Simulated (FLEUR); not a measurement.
**Y: 5 runs along one coordinate**

System: Y (P6₃/mmc, 2 atoms in the cell).
Method: Kohn-Sham DFT of a periodic cell, BLYP, all-electron, no spin polarisation (FLEUR MaX-R8.1 (later development tree)).

The 5 runs differ only in the geometry, by an even scaling of the cell at fixed fractional positions. The structure derives from an entry of the Crystallography Open Database.

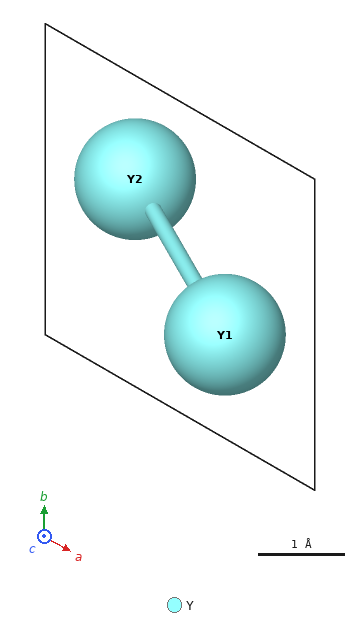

Figure 1. The structure of run 3 (ball-and-stick view of the cell of the calculation, along the c axis; atoms are numbered from 1 in the order of the input).

### Input of run 3
```
<?xml version="1.0" encoding="UTF-8" standalone="no"?>
<fleurInput fleurInputVersion="0.39">
   <comment>
      Y                                                                                                   
   </comment>
   <calculationSetup>
      <cutoffs Kmax="4.1" Gmax="12.7" GmaxXC="12.7" numbands="0"/>
      <scfLoop itmax="60" minDistance="0.00001" maxIterBroyd="15" imix="Anderson" alpha="0.05" precondParam="0.0" spinf="2.0" sdNocoIR="T"/>
      <coreElectrons ctail="T" frcor="F" kcrel="0" coretail_lmax="0"/>
      <xcFunctional name="LibXC" relativisticCorrections="F">
         <LibXCName exchange="gga_x_b88" correlation="gga_c_lyp"/>
      </xcFunctional>
      <magnetism jspins="1"/>
      <soc l_soc="F" theta="0.0" phi="0.0" spav="F"/>
      <expertModes spex="0" secvar="F"/>
      <geometryOptimization l_f="F" forcealpha="1.0" forcemix="BFGS" epsdisp="0.00001" epsforce="0.00001"/>
      <ldaU l_linMix="F" mixParam="0.05" spinf="1.0"/>
   </calculationSetup>
   <cell>
      <bzIntegration valenceElectrons="22.0" mode="hist" fermiSmearingEnergy="0.00183747">
         <kPointListSelection listName="default-1"/>
         <!-- k-points included here -->
         <xi:include xmlns:xi="http://www.w3.org/2001/XInclude" href="kpts.xml"> </xi:include>
      </bzIntegration>
      <!-- symmetry operations included here -->
      <xi:include xmlns:xi="http://www.w3.org/2001/XInclude" href="sym.xml"> </xi:include>
      <bulkLattice scale="1.0">
         <bravaisMatrix>
            <row-1>    6.8925870668660396     0.0000000000000000     0.0000000000000000</row-1>
            <row-2>   -3.4462935334330198     5.9691554977712977     0.0000000000000000</row-2>
            <row-3>    0.0000000000000000     0.0000000000000000    10.8292645296327592</row-3>
         </bravaisMatrix>
      </bulkLattice>
   </cell>
   <atomSpecies>
      <species name="Yttrium (Y)" element="Y" atomicNumber="39">
         <mtSphere radius="2.66" gridPoints="879" logIncrement="0.014"/>
         <atomicCutoffs lmax="11" lnonsphr="8"/>
         <electronConfig flipSpins="F">
            <coreConfig>(1s1/2) (2s1/2) (2p1/2) (2p3/2) (3s1/2) (3p1/2) (3p3/2) (3d3/2) (3d5/2)</coreConfig>
            <valenceConfig>(4s1/2) (4p1/2) (4p3/2) (5s1/2) (4d3/2) (4d5/2)</valenceConfig>
            <stateOccupation state="(4d3/2)" spinUp="0.200000" spinDown="0.200000"/>
            <stateOccupation state="(4d5/2)" spinUp="0.300000" spinDown="0.300000"/>
         </electronConfig>
         <energyParameters s="5" p="5" d="4" f="4"/>
         <lo type="SCLO" l="0" n="4" eDeriv="0"/>
         <lo type="SCLO" l="1" n="4" eDeriv="0"/>
         <lo type="SCLO" l="1" n="4" eDeriv="1"/>
         <lo type="SCLO" l="2" n="4" eDeriv="2"/>
         <lo type="SCLO" l="3" n="4" eDeriv="2"/>
      </species>
   </atomSpecies>
   <atomGroups>
      <atomGroup species="Yttrium (Y)">
         <relPos label="                   1">-1.000/3.000 1.000/3.000 -1.000/4.000</relPos>
         <relPos label="                   2">1.000/3.000 -1.000/3.000 1.000/4.000</relPos>
         <force calculate="T" relaxXYZ="TTT"/>
      </atomGroup>
   </atomGroups>
   <output dos="F" band="F" slice="F">
      <checks vchk="F" cdinf="F"/>
      <bandDOS minEnergy="-.5*Htr" maxEnergy="0.5*Htr" sigma="0.015" storeEVData="T"/>
      <vacuumDOS vacdos="F" integ="F" star="F" nstars="0" locx1="0.0" locy1="0.0" locx2="0.0" locy2="0.0" nstm="0" tworkf="0.0"/>
      <unfoldingBand unfoldBand="F" supercellX="1" supercellY="1" supercellZ="1"/>
      <plotting iplot="0" polar="F">
         <plot TwoD="T" vec1="  1.0  0.0  0.0" vec2="  0.0  1.0  0.0" vec3="  0.0  0.0  1.0" zero="  0.0  0.0  0.0" file="plot"/>
      </plotting>
      <chargeDensitySlicing numkpt="0" minEigenval="0.0" maxEigenval="0.0" nnne="0" pallst="F"/>
      <specialOutput eonly="F"/>
      <moessbauerParams electricFieldGradient="T" isomerShift="T" coreHyperfine="T" valenceHyperfine="T"/>
      <magneticCircularDichroism mcd="F" energyLo="-10.0" energyUp="0.0"/>
   </output>
  <!-- We include the file relax.xml here to enable relaxations (see documentation) -->
  <xi:include xmlns:xi="http://www.w3.org/2001/XInclude" href="relax.xml"> <xi:fallback/> </xi:include>
</fleurInput>
```

Run 2 has the same physical settings and fractional positions; its lattice vectors (Å) are:
```
   3.598105    0.000000    0.000000
  -1.799052    3.116050    0.000000
   0.000000    0.000000    5.653150
```

### Results, with one run withheld

```csv
run,volume per atom (Å³),"free energy per atom, from the lowest run given (meV)"
1,31.031,25.80
2,31.691,?
3,33.012,0.00
4,34.332,0.15
5,34.992,4.80
```

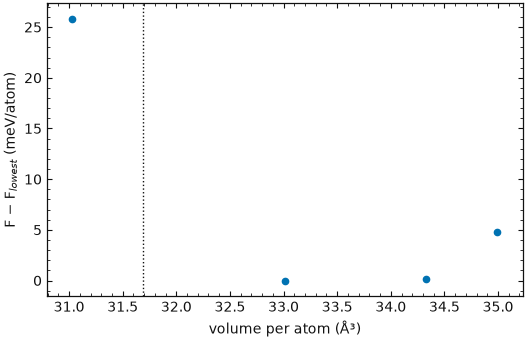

Figure 2. Free energy per atom of the runs given; the dotted line marks run 2.

What should run 2 give?

A quadratic polynomial in V^(−2/3) (the Birch–Murnaghan form), fitted to the 4 runs given, misses them by at most 0.11 meV per atom. With x = V^(−2/3) − 0.09665 Å⁻², it reads F = −1.0075 + 1296.3 x + 9.7713e+05 x² (meV per atom). At run 2 it gives 13.20 meV per atom, and the run itself gives 13.28. The fit has its minimum at 33.627 Å³ per atom, where V d²F/dV² gives 38.1 GPa. Cell shape and fractional positions are held, so this is the stiffness under even scaling; the relaxed bulk modulus wasn't computed.

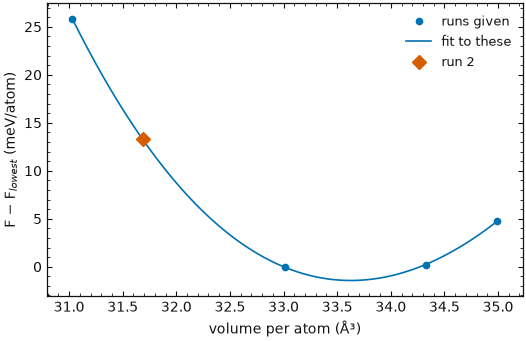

Figure 3. The fit and the withheld run.

### Output (run 2)
```
Welcome to FLEUR        (www.flapw.de)
      MaX-Release 8.1          (www.max-centre.eu)
 func_ids         131         106         131         106
The functional 'Becke 88' is an exchange functional, it belongs to the 'GGA' family and is defined in the reference(s):
[1] A. D. Becke.,  Phys. Rev. A 38, 3098 (1988)
The functional 'Lee, Yang & Parr' is a correlation functional, it belongs to the 'GGA' family and is defined in the reference(s):
[1] C. Lee, W. Yang, and R. G. Parr.,  Phys. Rev. B 37, 785 (1988)
[2] B. Miehlich, A. Savin, H. Stoll, and H. Preuss.,  Chem. Phys. Lett. 157, 200 (1989)
 Using same functional for VXC and EXC

 ========== k-point set info ==========
 Selected k-point list: default-1
 k-point list type: mesh
 8 x 8 x 5
 Number of k points: 30

 ------------Calculation Setup---------------------------
 Number of MPI-tasks      :            1
 Number of PE/node        :            1
 Number of OMP-threads    :            1
 Most efficient MPI parallelization for:
           1           2           3           5           6          10          15          30
 Additional eigenvalue parallelization possible
 Number of basis functions:          593
 Approximate size of matrices (H+S) per k-point:         0.005 GB
 --------------------------------------------------------

 Iteration:     1   Distance:      18.58127644 me/bohr^3

 Iteration:     2   Distance:      17.57846147 me/bohr^3

 Iteration:     3   Distance:       2.35466221 me/bohr^3

 Iteration:     4   Distance:       0.21061519 me/bohr^3

 Iteration:     5   Distance:       0.19192060 me/bohr^3

 Iteration:     6   Distance:       0.03374448 me/bohr^3

 Iteration:     7   Distance:       0.01153315 me/bohr^3

 Iteration:     8   Distance:       0.00853066 me/bohr^3

 Iteration:     9   Distance:       0.00054977 me/bohr^3

 Iteration:    10   Distance:       0.00051726 me/bohr^3

 Iteration:    11   Distance:       0.00010872 me/bohr^3

 Iteration:    12   Distance:       0.00001725 me/bohr^3

 Iteration:    13   Distance:       0.00001649 me/bohr^3

 Iteration:    14   Distance:       0.00000182 me/bohr^3

 ********************************************************************
 Run finished successfully
 Stop message:
   all done
 ********************************************************************
```

Wall-clock times with 2 atoms in the input: BLYP equation of state (4 runs), 32 to 39 s each; BLYP band structure, 42 s. They ran on one thread of Arm Neoverse V2. Launch command of the longest: `inpgen -f crystal.txt -profile fastHighL; fleur_MPI; fleur_MPI (bands)`. Each time covers all that its run computed. The hosts were shared, so the times are rough.
